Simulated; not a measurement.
**MoN+ (singlet): PBE, r2SCAN, PBE0, B3LYP, wB97M-V, B2PLYP, RPA-PBE over vertical gaps between states, def2-SVP**

How well do these functionals follow the top wave-function level for MoN+ (singlet) over vertical gaps between states?

Program: an electronic-structure code, Gaussian basis. Level of theory: def2-SVP, all electrons in the functionals, frozen cores in the correlation of double hybrids and RPA. These are calculated values, not measurements.

The runs, in order: PBE, r2SCAN, PBE0, B3LYP, wB97M-V, B2PLYP, RPA-PBE, at charge 1, singlet; charge 1, triplet.

7 further runs of the same task are left out: 4 for a known fault of the program, 3 set aside as unsound or not needed. Runs told in other sessions of the task aren't counted.

## (1) What is computed

The geometry is a PBE0/def2-TZVP stationary point (not a proven minimum). No spin-orbit coupling is included. Elements past krypton take def2 core potentials.

2 atoms, charge 1, spin multiplicity 1.

Atoms are counted from 1 here; the program's logs count them from 0.

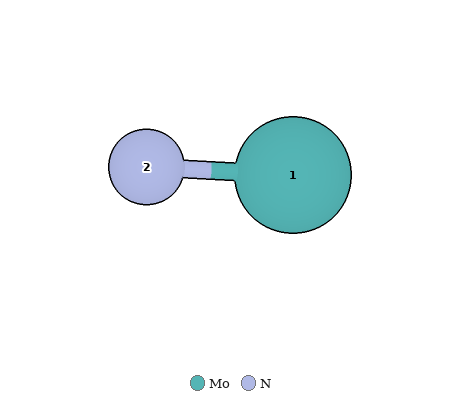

The structure; molybdenum teal, nitrogen light blue; atoms are numbered from 1 in the order of the file.

No dispersion term is added; wB97M-V holds VV10 nonlocal correlation. B3LYP takes the VWN-RPA correlation.

The geometry shown and the zero of energy belong to the point charge 1, singlet. The yardstick, UCCSD(T), and other wave-function levels (R restricted, U unrestricted, valence and pair active spaces) come from earlier runs.

## (2) PBE, charge 1, singlet

The input, in.yaml:

```yaml
crystal:
  periodic: [false, false, false]
  atoms:
    - {symbol: Mo, position_ang: [0.000000, 0.000000, 0.000000]}
    - {symbol: N, position_ang: [0.000000, 0.000000, 1.575000]}
basis:
  gaussian: {orbitals: def2-SVP}
total_charge: 1
magnetization: {spin_polarized: true, initial_magnetization: 0}
hamiltonian: {xc: {name: PBE}}
output: {orbitals: {seedname: orbitals}}
```

Command:

```sh
dft run in.yaml --threads 1 --pin off --events-out ev --progress --plain --max-ram 4096MiB --backend cpu
```

Standard output:

```text
Functional definition: PBE
  name "PBE"
  cite "Perdew, Burke & Ernzerhof, Phys. Rev. Lett. 77, 3865 (1996) doi:10.1103/PhysRevLett.77.3865"
  parent pbe
  parameter kappa = 0.804
  parameter beta = 0.06672455060314922
  exchange = pbe_x(kappa = kappa, mu = beta*pi^2/3)
  correlation = pbe_c(beta = beta)
475 factors; their error is unknown
mean field evaluation 1: about -3303.7028 eV, gradient 8.6e1 eV
mean field evaluation 2: about -3075.7274 eV, gradient 1.6e2 eV
mean field evaluation 4: about -3330.6937 eV, gradient 2.1e1 eV
mean field evaluation 8: about -3332.4176 eV, gradient 9.6e0 eV
mean field evaluation 16: about -3332.7357 eV, gradient 8.7e-6 eV
mean field evaluation 32: about -3333.4151 eV, gradient 6.4e-3 eV
mean field evaluation 64: about -3332.7396 eV, gradient 8.5e-4 eV
mean field evaluation 96: about -3331.9428 eV, gradient 2.6e0 eV
mean field evaluation 128: about -3333.3275 eV, gradient 5.1e0 eV
mean field -3333.41504201 eV, -122.5007433240 hartree, gradient 8.0e-5 eV, S^2 1.000603; 10 other end points of the search recorded, 0 dependent functions left out
reference -3333.41508974 eV, -122.5007450780 hartree; 10, 10 occupied and 35, 35 virtual orbitals, 475 factors
Total energy: -3333.41508974 eV, -122.5007450780 hartree
```

Run time: 7 s. Hardware: 1 thread of AMD EPYC 7R13, shared host.

From the report: ⟨S²⟩ of the determinant 1.001 (pure singlet: 0.00). The determinant of PBE (⟨S²⟩ 1.00) is far from a pure spin state, so its energy mixes those of several spin states; that is harmless only where they are near-degenerate.

## (3) PBE, charge 1, triplet

in.yaml: that of step 2 with these lines changed.

```diff
@@ -8,3 +8,3 @@
 total_charge: 1
-magnetization: {spin_polarized: true, initial_magnetization: 0}
+magnetization: {spin_polarized: true, initial_magnetization: 2}
 hamiltonian: {xc: {name: PBE}}
```

Same command.

Standard output:

```text
Functional definition: PBE
  name "PBE"
  cite "Perdew, Burke & Ernzerhof, Phys. Rev. Lett. 77, 3865 (1996) doi:10.1103/PhysRevLett.77.3865"
  parent pbe
  parameter kappa = 0.804
  parameter beta = 0.06672455060314922
  exchange = pbe_x(kappa = kappa, mu = beta*pi^2/3)
  correlation = pbe_c(beta = beta)
475 factors; their error is unknown
mean field evaluation 1: about -3304.9487 eV, gradient 8.5e1 eV
mean field evaluation 2: about -3084.1234 eV, gradient 1.6e2 eV
mean field evaluation 4: about -3331.2939 eV, gradient 2.4e1 eV
mean field evaluation 8: about -3333.3642 eV, gradient 1.0e1 eV
mean field evaluation 16: about -3333.7609 eV, gradient 6.2e-3 eV
mean field evaluation 32: about -3333.7609 eV, gradient 1.0e-4 eV
mean field -3333.76094237 eV, -122.5134549279 hartree, gradient 1.7e-5 eV, S^2 2.043030; 1 other end points of the search recorded, 0 dependent functions left out
reference -3333.76099069 eV, -122.5134567036 hartree; 11, 9 occupied and 34, 36 virtual orbitals, 475 factors
Total energy: -3333.76099069 eV, -122.5134567036 hartree
```

Wall time 2.1 s (1 thread of AMD EPYC 7R13, shared host).

From the report: ⟨S²⟩ of the determinant 2.043 (pure triplet: 2.00).

From charge 1, singlet: -8.0 kcal/mol.

## (4) r2SCAN, charge 1, singlet

The input, in.yaml:

```yaml
crystal:
  periodic: [false, false, false]
  atoms:
    - {symbol: Mo, position_ang: [0.000000, 0.000000, 0.000000]}
    - {symbol: N, position_ang: [0.000000, 0.000000, 1.575000]}
basis:
  gaussian: {orbitals: def2-SVP}
total_charge: 1
magnetization: {spin_polarized: true, initial_magnetization: 0}
hamiltonian: {xc: {name: r2SCAN}}
```

The command is unchanged.

Standard output (excerpt; [...] marks lines left out):

```text
Functional definition: r2SCAN
  name "r2SCAN"
  cite "Furness, Kaplan, Ning, Perdew & Sun, J. Phys. Chem. Lett. 11, 8208 (2020) doi:10.1021/acs.jpclett.0c02405"
  cite "Furness, Kaplan, Ning, Perdew & Sun, J. Phys. Chem. Lett. 11, 9248 (2020) doi:10.1021/acs.jpclett.0c03077"
  parent r2scan
[...]
475 factors; their error is unknown
[...]
mean field -3334.34393984 eV, -122.5348796896 hartree, gradient 2.6e-5 eV, S^2 1.001461; 12 other end points of the search recorded, 0 dependent functions left out
reference -3334.34395890 eV, -122.5348803901 hartree; 10, 10 occupied and 35, 35 virtual orbitals, 475 factors
Total energy: -3334.34395890 eV, -122.5348803901 hartree
```

It took 12 s on 1 thread of AMD EPYC 7R13, shared host.

From the report: ⟨S²⟩ of the determinant 1.001 (pure singlet: 0.00). The determinant of r2SCAN (⟨S²⟩ 1.00) is far from a pure spin state, so its energy mixes those of several spin states; that is harmless only where they are near-degenerate.

## (5) r2SCAN, charge 1, triplet

in.yaml: that of step 4 with these lines changed.

```diff
@@ -8,3 +8,3 @@
 total_charge: 1
-magnetization: {spin_polarized: true, initial_magnetization: 0}
+magnetization: {spin_polarized: true, initial_magnetization: 2}
 hamiltonian: {xc: {name: r2SCAN}}
```

Same command.

Standard output:

```text
Functional definition: r2SCAN
  name "r2SCAN"
  cite "Furness, Kaplan, Ning, Perdew & Sun, J. Phys. Chem. Lett. 11, 8208 (2020) doi:10.1021/acs.jpclett.0c02405"
  cite "Furness, Kaplan, Ning, Perdew & Sun, J. Phys. Chem. Lett. 11, 9248 (2020) doi:10.1021/acs.jpclett.0c03077"
  parent r2scan
  parameter k0 = 0.174
  parameter k1 = 0.065
  parameter a1 = 4.9479
  exchange = r2scan_x(k0 = k0, k1 = k1, a1 = a1)
  correlation = r2scan_c
475 factors; their error is unknown
mean field evaluation 1: about -3309.9862 eV, gradient 7.9e1 eV
mean field evaluation 2: about -3106.8870 eV, gradient 1.6e2 eV
mean field evaluation 4: about -3332.4361 eV, gradient 2.2e1 eV
mean field evaluation 8: about -3334.6362 eV, gradient 4.7e-1 eV
mean field evaluation 16: about -3334.6237 eV, gradient 2.9e-4 eV
mean field evaluation 32: about -3334.5343 eV, gradient 3.3e0 eV
mean field -3334.62369446 eV, -122.5451604822 hartree, gradient 2.0e-5 eV, S^2 2.098538; 4 other end points of the search recorded, 0 dependent functions left out
reference -3334.62371411 eV, -122.5451612044 hartree; 11, 9 occupied and 34, 36 virtual orbitals, 475 factors
Total energy: -3334.62371411 eV, -122.5451612044 hartree
```

It took 4.3 s on 1 thread of AMD EPYC 7R13, shared host.

From the report: ⟨S²⟩ of the determinant 2.099 (pure triplet: 2.00).

From charge 1, singlet: -6.5 kcal/mol.

## (6) PBE0, charge 1, singlet

in.yaml: that of step 5 with these lines changed.

```diff
@@ -8,3 +8,4 @@
 total_charge: 1
-magnetization: {spin_polarized: true, initial_magnetization: 2}
-hamiltonian: {xc: {name: r2SCAN}}
+magnetization: {spin_polarized: true, initial_magnetization: 0}
+hamiltonian: {xc: {name: PBE0}}
+output: {orbitals: {seedname: orbitals}}
```

Launched as before.

Standard output (excerpt; [...] marks lines left out):

```text
Functional definition: PBE0
  name "PBE0"
  cite "Adamo & Barone, J. Chem. Phys. 110, 6158 (1999) doi:10.1063/1.478522"
  cite "Perdew, Burke & Ernzerhof, Phys. Rev. Lett. 77, 3865 (1996) doi:10.1103/PhysRevLett.77.3865"
  parent pbe
[...]
469 factors; integrals over basis functions are off by at most 1.3e-3 eV
[...]
mean field -3332.17158852 eV, -122.4550472511 hartree, gradient 5.5e-5 eV, S^2 1.001239; 5 other end points of the search recorded, 0 dependent functions left out
reference -3332.17162366 eV, -122.4550485424 hartree; 10, 10 occupied and 35, 35 virtual orbitals, 469 factors
Total energy: -3332.17162366 eV, -122.4550485424 hartree
```

It took 2.7 s on 1 thread of AMD EPYC 7R13, shared host.

From the report: ⟨S²⟩ of the determinant 1.001 (pure singlet: 0.00). The determinant of PBE0 (⟨S²⟩ 1.00) is far from a pure spin state, so its energy mixes those of several spin states; that is harmless only where they are near-degenerate.

## (7) PBE0, charge 1, triplet

in.yaml: that of step 6 with these lines changed.

```diff
@@ -8,3 +8,3 @@
 total_charge: 1
-magnetization: {spin_polarized: true, initial_magnetization: 0}
+magnetization: {spin_polarized: true, initial_magnetization: 2}
 hamiltonian: {xc: {name: PBE0}}
```

Same command.

Standard output:

```text
Functional definition: PBE0
  name "PBE0"
  cite "Adamo & Barone, J. Chem. Phys. 110, 6158 (1999) doi:10.1063/1.478522"
  cite "Perdew, Burke & Ernzerhof, Phys. Rev. Lett. 77, 3865 (1996) doi:10.1103/PhysRevLett.77.3865"
  parent pbe
  parameter a = 0.25
  parameter kappa = 0.804
  parameter beta = 0.06672455060314922
  exchange = (1 - a)*pbe_x(kappa = kappa, mu = beta*pi^2/3) + a*exact_x
  correlation = pbe_c(beta = beta)
469 factors; integrals over basis functions are off by at most 1.3e-3 eV
mean field evaluation 1: about -3309.8983 eV, gradient 7.6e1 eV
mean field evaluation 2: about -3132.4003 eV, gradient 1.6e2 eV
mean field evaluation 4: about -3331.9555 eV, gradient 1.0e1 eV
mean field evaluation 8: about -3332.4785 eV, gradient 5.1e-1 eV
mean field evaluation 16: about -3332.5396 eV, gradient 9.9e-4 eV
mean field -3332.53956773 eV, -122.4685702376 hartree, gradient 2.7e-5 eV, S^2 2.074571; 0 other end points of the search recorded, 0 dependent functions left out
reference -3332.53960328 eV, -122.4685715441 hartree; 11, 9 occupied and 34, 36 virtual orbitals, 469 factors
Total energy: -3332.53960328 eV, -122.4685715441 hartree
```

It took 1.2 s on 1 thread of AMD EPYC 7R13, shared host.

From the report: ⟨S²⟩ of the determinant 2.075 (pure triplet: 2.00).

From charge 1, singlet: -8.5 kcal/mol.

## (8) B3LYP, charge 1, singlet

The input, in.yaml:

```yaml
crystal:
  periodic: [false, false, false]
  atoms:
    - {symbol: Mo, position_ang: [0.000000, 0.000000, 0.000000]}
    - {symbol: N, position_ang: [0.000000, 0.000000, 1.575000]}
basis:
  gaussian: {orbitals: def2-SVP}
total_charge: 1
magnetization: {spin_polarized: true, initial_magnetization: 0}
hamiltonian: {xc: {name: B3LYP}}
```

The command is unchanged.

Standard output (excerpt; [...] marks lines left out):

```text
Functional definition: B3LYP
  name "B3LYP"
  cite "Stephens, Devlin, Chabalowski & Frisch, J. Phys. Chem. 98, 11623 (1994) doi:10.1021/j100096a001"
  cite "Becke, Phys. Rev. A 38, 3098 (1988) doi:10.1103/PhysRevA.38.3098"
  cite "Lee, Yang & Parr, Phys. Rev. B 37, 785 (1988) doi:10.1103/PhysRevB.37.785"
  cite "Vosko, Wilk & Nusair, Can. J. Phys. 58, 1200 (1980) doi:10.1139/p80-159"
[...]
469 factors; integrals over basis functions are off by at most 1.3e-3 eV
[...]
mean field -3334.77346304 eV, -122.5506643761 hartree, gradient 3.8e-5 eV, S^2 1.000959; 5 other end points of the search recorded, 0 dependent functions left out
reference -3334.77367545 eV, -122.5506721820 hartree; 10, 10 occupied and 35, 35 virtual orbitals, 469 factors
Total energy: -3334.77367545 eV, -122.5506721820 hartree
```

It took 2.9 s on 1 thread of AMD EPYC 7R13, shared host.

From the report: ⟨S²⟩ of the determinant 1.001 (pure singlet: 0.00). The determinant of B3LYP (⟨S²⟩ 1.00) is far from a pure spin state, so its energy mixes those of several spin states; that is harmless only where they are near-degenerate.

[end of part 1 of 2]
